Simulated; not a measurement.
# The two refractive indices of GaN

GaN in the hexagonal space group P6₃mc, a = 3.180 Å and c = 5.166 Å. The response was computed with PBEsol, for independent particles, on a mesh of 12 × 12 × 6 k-points.

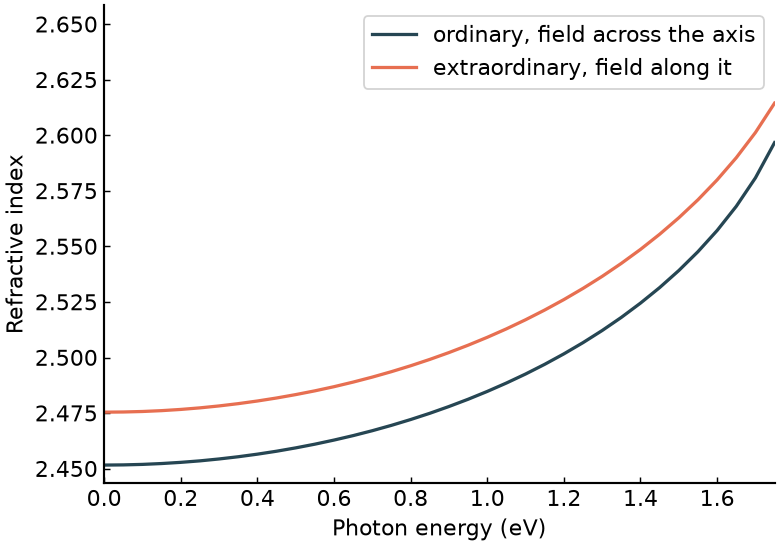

```
photon energy (eV)  ordinary  extraordinary  difference
                 0     2.452          2.475       0.023
                 1     2.485          2.509       0.024
```

In this calculation the crystal is optically positive below the gap: light polarised along the optic axis sees the higher index, and the difference far below the gap is 0.023. At 1.7 eV, just below the smallest vertical gap on the mesh of 1.91 eV, it is 0.020. The run leaves out local fields, which act differently on the two directions, so the difference may come out otherwise with them.

Weak waves in the curves can still stem from the k-mesh. Excitons, which would raise the index near the gap, are left out. Since PBEsol tends to underestimate gaps, a measured index is probably lower.

Run time: 35 s on 4 threads of Arm Neoverse V2, shared host (SCF and optical response, PBEsol, GaN, 4 atoms, k-mesh 8×8×5, cutoff 420 eV, dense mesh 12×12×6).
